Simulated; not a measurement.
# C: rattled cells, part 2 of 2

This session takes C and sets out to compute energies and forces of randomly disturbed cells.

DFT r2SCAN, scalar-relativistic, plane waves, PAW. Earlier steps stand in the parts before.

## (7) rms move = 0.471 Å

A COD entry behind a cell of this session may itself be a prediction, so a difference from it is no test against experiment.

input.yaml reads:

```yaml
crystal:
  lattice:
    - [2.5055959526, 0.003983359, 0.0163180515]
    - [-1.2493482862, 2.1751366222, -0.0356518358]
    - [0.053835615, -0.104734528, 8.3041581977]
  atoms:
    - { symbol: C, position: [-0.1408137705, -0.0687165635, 0.1088191574] }
    - { symbol: C, position: [0.0482968449, 0.0996224737, 0.6013200673] }
    - { symbol: C, position: [0.2342991263, 0.1032176933, 0.4302965829] }
    - { symbol: C, position: [-0.1359839601, -0.1123121108, 0.9217606072] }
    - { symbol: C, position: [0.0502929562, 0.4226649388, 0.150433764] }
    - { symbol: C, position: [0.9421760296, 0.3967747331, 0.6306562055] }
    - { symbol: C, position: [0.27130063, 0.6009515157, 0.326568409] }
    - { symbol: C, position: [0.7304321436, 0.5577973197, 0.8301452068] }
basis:
  ecutwfc: 500
kpoints:
  mp_grid: { grid: [12, 12, 4] }
hamiltonian:
  xc: r2scan
scf:
  occupations: { method: gaussian, width: 0.05 }
output:
  forces: true
  stress: true
  eigenvalues: true
```

Run with:

```bash
dft run input.yaml --threads 2 --pin off --max-ram 5120MiB --backend cpu --events-out ev --progress --plain --runs-dir out
```

Output:

```text
Warning: RAYON_NUM_THREADS=2 ignored (pool sized by the plan → 2); use --threads N
Engine: dft, aarch64-unknown-linux-gnu
Pseudopotentials: kind: paw
Pseudopotential: C, paw, valence charge 4, recommended cutoff 500 eV (meta_gga), C.paw
Functional definition: r2SCAN
  parameter k0 = 0.174
  parameter k1 = 0.065
  parameter a1 = 4.9479
  exchange = r2scan_x(k0 = k0, k1 = k1, a1 = a1)
  correlation = r2scan_c
Crystal: 8 atoms, lattice volume = 45.290 Å³
Basis set: ecut = 500 eV, 1153 PW (Γ), exchange–correlation on 80×80×256 points (64 copies of the dense FFT grid, shifted against one another)
Bands: 24, of which v1, the nominal top of the filled ones, is band 16 counted from 1 (15 counted from 0)
Symmetry: 1 space group operations
Space group: P1 (ITA 1), of the structure as read, at distance tolerance 3.6e-5 Å
k-points: 292 of 576 (time reversal used)
Non-local potential: C, projectors of the file, l = 0: 2, l = 1: 2, l = 2: 1
PAW form: soft (Blöchl's): semilocal exchange-correlation on the pseudo side does not see the compensation charge
PAW frozen core: C, regenerated for the run's functional (the file was generated under x = pbe(κ = 0.804, μ = 0.2195149727645171), c = pbe(β = 0.06672455060314922))
PAW one-centre angular grid: C, 302 points (default); XC on 239 of its mesh's 2573 points in the sphere
Initial density: superposition of atomic densities (neutral atoms: chi_scale 0, normalization atom), corrected by the library's trained network
Initial wavefunctions: pseudopotential atomic-orbital guess
Functional: x = r2scan, c = r2scan; τ floored in thin density (d = 2e-4 eV/Å³)
SCF iter   1: F=—  HF=-1981.209224 eV  |F-HF|=—  |Δ(HF+E_count)|=         —  Δρ=3.05e-2  dr2=1.05e0  dr2_τ=3.72e0  ethr=1.77e-3  ⟨swp⟩=6.1  Hψ=37659  notcnv=0  defer=239
preconditioner: auto → none  [metal: Δε(μ)=0.016 eV  Ē_g=15.888 eV  σ=0.050 eV  W_gap=0.18  n_scr=6 (ndim 8)  ℏωp=31.2 eV  f_vac=0.000  D(μ)=0.96/eV (n_scr^D=4)  sad-step TF]
SCF iter   2: F=—  HF=-1981.180611 eV  |F-HF|=—  |Δ(HF+E_count)|=   2.86e-2  Δρ=1.72e-2  dr2=2.63e-1  dr2_τ=6.61e-3  ethr=1.77e-3  ⟨swp⟩=2.0  Hψ=10929  notcnv=0  defer=722
SCF iter   3: F=—  HF=-1981.225247 eV  |F-HF|=—  |Δ(HF+E_count)|=   4.46e-2  Δρ=1.70e-2  dr2=9.05e-1  dr2_τ=1.54e-2  ethr=8.23e-4  ⟨swp⟩=2.7  Hψ=11036  notcnv=0  defer=722  recentre
SCF iter   4: F=—  HF=-1981.162506 eV  |F-HF|=—  |Δ(HF+E_count)|=   6.27e-2  Δρ=8.30e-3  dr2=1.82e-1  dr2_τ=3.77e-3  ethr=8.23e-4  ⟨swp⟩=2.1  Hψ=11063  notcnv=0  defer=730
SCF iter   5: F=—  HF=-1981.147194 eV  |F-HF|=—  |Δ(HF+E_count)|=   1.53e-2  Δρ=2.53e-3  dr2=4.34e-3  dr2_τ=3.88e-4  ethr=5.68e-4  ⟨swp⟩=2.0  Hψ=8199  notcnv=0  defer=731
SCF iter   6: F=—  HF=-1981.146888 eV  |F-HF|=—  |Δ(HF+E_count)|=   3.06e-4  Δρ=9.50e-4  dr2=7.26e-4  dr2_τ=3.96e-5  ethr=1.36e-5  ⟨swp⟩=2.1  Hψ=8977  notcnv=0  defer=728
SCF iter   7: F=—  HF=-1981.146898 eV  |F-HF|=—  |Δ(HF+E_count)|=   9.76e-6  Δρ=5.66e-4  dr2=1.61e-4  dr2_τ=1.15e-5  ethr=2.27e-6  ⟨swp⟩=2.4  Hψ=8590  notcnv=0  defer=728
SCF iter   8: F=—  HF=-1981.146906 eV  |F-HF|=—  |Δ(HF+E_count)|=   8.42e-6  Δρ=2.99e-4  dr2=2.11e-5  dr2_τ=1.75e-6  ethr=5.03e-7  ⟨swp⟩=2.0  Hψ=8379  notcnv=0  defer=728
SCF iter   9: F=—  HF=-1981.146912 eV  |F-HF|=—  |Δ(HF+E_count)|=   5.87e-6  Δρ=1.36e-4  dr2=5.78e-6  dr2_τ=4.84e-7  ethr=6.60e-8  ⟨swp⟩=2.8  Hψ=11708  notcnv=0  defer=728
SCF iter  10: F=—  HF=-1981.146914 eV  |F-HF|=—  |Δ(HF+E_count)|=   1.49e-6  Δρ=4.99e-5  dr2=5.06e-7  dr2_τ=3.94e-8  ethr=1.81e-8  ⟨swp⟩=2.7  Hψ=9755  notcnv=0  defer=728
SCF iter  11: F=-1981.146914 eV  HF=-1981.146914 eV  |F-HF|=7.45e-9  |Δ(HF+E_count)|=   2.64e-7  Δρ=1.17e-5  dr2=3.67e-8  dr2_τ=6.40e-9  ethr=3.13e-10  ⟨swp⟩=9.1  Hψ=36289  notcnv=0
SCF 1 converged in 11 iterations: F = -1981.146914 eV  dr2 = 3.67e-8
SCF converged after 11 iterations
Free energy (F): -1981.146914 eV
Harris-Foulkes:  -1981.146914 eV  (|F-HF|=7.45e-9)
Internal energy: -1981.145611 eV  (E = F + TS)
E sigma→0 (E₀):  -1981.146262 eV
Entropy (-TS):   -0.001303 eV (-0.163 meV/atom)
Fermi energy:    13.853029 eV
--- Per-component energies (eV) ---
  E_band       = 102.717229
  E_kinetic    = 780.515580
  E_local      = -654.268152  (includes V_loc(G=0)·N_el)
  E_nonlocal   = 243.907698
  E_hartree    = 152.258710
  E_xc         = -388.955605
  E_vxc        = -538.954320  (∫ρ·V_xc dr)
  E_paw        = -814.188763  (= ΣΔE_a)
  E_vpaw       = -62.551410  (= ΣTr[D̂ρ^β])
  E_aug_tail   = 0.000042  (compensation charges beyond the density's cutoff)
  E_vtau       = 29.550416  (kinetic-family band-sum trace: ∫τ·v_τ [+ j·A + Jᵃ·Aᵃ] dr)
  E_ewald      = -1300.216931
  E_core_change = -0.198190  (= ΣΔE_core)
  E_smearing   = -0.001303  (= −TS)
  E_closure    = -0.000000  (closes the sum)
  Σ components = -1981.146914   (vs F -1981.146914, Δ=0.00e0)
--- Forces (eV/Å), atoms counted from 1 ---
  atom   1  C      3.64925839   -24.20371922   -13.71603055
  atom   2  C     48.93626241   -49.56712781   -23.18472458
  atom   3  C     -1.30333617    -0.10148379    -7.10207770
  atom   4  C     -2.88918508    20.90995959    24.11148068
  atom   5  C     -1.72430568    27.18782804    12.38974751
  atom   6  C    -50.70486694    51.00634253    25.33580607
  atom   7  C     -1.37329721    -1.49503886     5.99008625
  atom   8  C      5.40934352   -23.73635983   -23.82401579
  max |Σ_I F_I| component: 4.01e-4 eV/Å
--- Stress (GPa, compression-positive) ---
      190.244081     -78.961537     -35.133477
      -78.961530     263.647913     104.777471
      -35.133478     104.777453      84.739700
  P = ⅓ Tr σ = 179.5439 GPa (1795.439 kbar)
--- Band table (eV; the first three rows and the last of 292) ---
  k-point 0: bands = ["-10.3039", "-9.3056", "-7.0731", "-4.4145", "-1.4533", "3.1443", "3.5837", "4.8633", "8.8912", "9.7098", "10.7546", "11.0964", "12.5037", "13.5074", "14.1822", "14.7698", "15.4316", "16.0392", "17.0668", "17.9911", "18.3987", "21.0211", "21.7669", "22.7662"]
  k-point 1: bands = ["-10.2524", "-9.4423", "-6.7367", "-4.9445", "-0.8201", "2.2177", "4.0184", "4.9267", "9.0748", "9.6833", "10.7411", "11.1490", "12.5023", "13.5174", "14.1789", "14.7383", "15.3618", "15.9122", "17.1122", "17.8652", "18.4433", "21.0305", "21.7979", "23.0097"]
  k-point 2: bands = ["-10.1851", "-9.5833", "-6.0960", "-5.7254", "0.0370", "1.2893", "4.1672", "4.9898", "9.2929", "9.6201", "10.7277", "11.2130", "12.5007", "13.5350", "14.1650", "14.7092", "15.2184", "15.8630", "17.1397", "17.7776", "18.4624", "21.0492", "21.8039", "23.2432"]
  k-point 291: bands = ["-5.8787", "-5.6414", "-3.2934", "-2.5838", "-1.0268", "-0.5480", "1.2600", "2.4284", "4.5969", "5.1271", "5.9154", "6.8866", "8.2456", "9.5052", "12.0672", "12.7337", "13.7665", "14.1444", "14.4724", "18.0190", "18.7579", "19.4260", "21.2032", "23.2630"]
```

Wall time 32 s (2 threads of Arm Neoverse V2, shared host); peak memory 0.69 GiB.

## (8) The scan collected

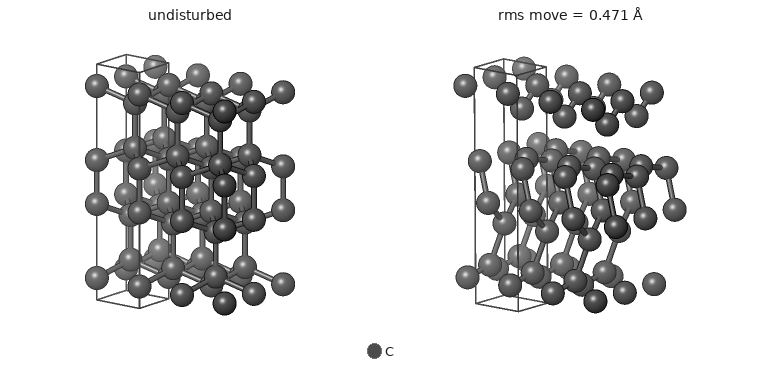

The undisturbed cell and the costliest point of the scan, at one scale, with neighbouring cells.

All points in order; energies are free energies above the reference cell:

| rms move (Å) | ΔE (meV/atom) | largest force (eV/Å) | shortest distance (Å) | pressure (GPa) | gap on the mesh (eV) |
| --- | --- | --- | --- | --- | --- |
| 0.000 | 0.0 | 0.00 | 1.54 | 0.0 | 4.80 |
| 0.050 | 59.3 | 4.33 | 1.48 | 1.7 | 3.69 |
| 0.306 | 1744.7 | 23.52 | 1.14 | 77.0 | 0.00 |
| 0.366 | 1997.1 | 15.33 | 1.22 | 105.2 | 0.00 |
| 0.471 | 3901.9 | 76.25 | 0.93 | 179.5 | 0.00 |

Where the gap reads zero, the mesh chosen for the insulator is on the coarse side.

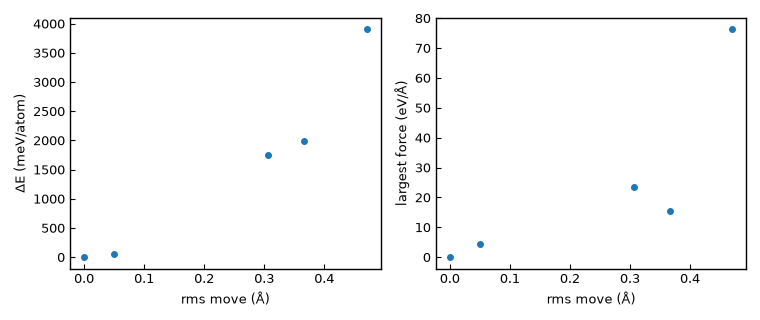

ΔE and largest force along the scan.

## (9) What came out

This closing draws on all 2 parts.

| quantity | value |
| --- | --- |
| costliest cell | 3901.9 meV/atom at an rms move of 0.471 Å |

**Reading.** The cost runs from 59.3 to 3901.9 meV/atom. Energy over the square of the rms move lies between 14.9 and 23.8 eV/Å² per atom; a harmonic solid under isotropic random moves would keep it roughly constant, while strain and close contacts change it. The gap on the mesh, 4.80 eV at the start, reads zero at rms move = 0.306. Where forces pass 15 eV/Å atoms stand far too close, the PAW spheres overlap strongly and those numbers are rough.
